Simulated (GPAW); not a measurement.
Two runs on TiO2 (C2/m).

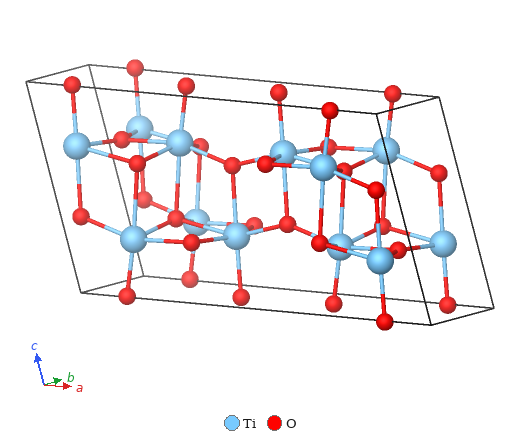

The structure (titanium blue, oxygen red). Some periodic images of atoms are drawn too.

```xyz
12
Lattice="6.1536 -1.8835 0.0000 6.1536 1.8835 0.0000 -1.9283 0.0000 6.3290" Properties=species:S:1:pos:R:3 pbc="T T T"
Ti    8.5226    0.0000    4.5330
Ti   -0.1400    0.0000    4.4961
Ti    1.8562    0.0000    1.7959
Ti   10.5189    0.0000    1.8329
O     0.0047    0.0000    2.3416
O     6.4903    0.0000    4.4721
O     1.6255    0.0000    0.0298
O    10.3741    0.0000    3.9874
O     8.3943    0.0000    2.1993
O     8.7534    0.0000    6.2992
O     1.9846    0.0000    4.1297
O     3.8886    0.0000    1.8569
```

The cell and positions are those that the Materials Project relaxed with its own functionals (PBE, PBE+U or r2SCAN), kept fixed. This is not the form that TiO2 usually takes at ambient conditions.

The first (GPAW, G0W0 on LDA, PAW, 4×4×2 mesh, 229 bands, screening to 78 eV, Godby-Needs plasmon pole) moved the gap on the mesh from 2.68 eV to 4.73 eV.

**Question.** What gap does the second give (GPAW, one-shot PBE0 on LDA, PAW, 4×4×2 mesh, static)?

6.07 eV, that is +1.34 eV from the first. A hybrid holds a fixed share of exchange, and no screening is computed.

The 4×4×2 mesh is coarse for this cell, which bears on the long-range parts of exchange and screening.

Wall times in the study that this comes from, which may hold more runs than are used here (GPAW, TiO2, 12 atoms, cutoff 600 eV), all on 4 MPI ranks of Intel Xeon 6975P-C (Granite Rapids), shared host:

| run | level | k-mesh | bands | screening cutoff | frequencies | wall time |
| --- | --- | --- | --- | --- | --- | --- |
| SCF | LDA | 6×6×4 | – | – | – | 2.4 min |
| states at fixed density | LDA | 4×4×2 | 503 | – | – | 4.7 min |
| G0W0 | LDA | 4×4×2 | 229 | 78 eV | plasmon pole | 7.1 min |
| hybrid levels | PBE0 on LDA | 4×4×2 | – | – | – | 8.9 s |

Each time is that of one step. Some steps read the files of earlier runs, which need not all be listed here.

[Paths, hosts, dates, memory and timing lines, banners, echoed tables and standing remarks are left out of the program output.]

[Logs are printed without paths, hosts, clocks, repeated set-up lines and the standing remarks that a program may print on its own settings, such as how far it seeks lower states.]

[Runs of the session that timed out or met a known fault of the program may be left out.]

[Hosts, paths, dates, database ids (printed as entryN), source tags and the programs' standing remarks are cut or masked in the printed files.]
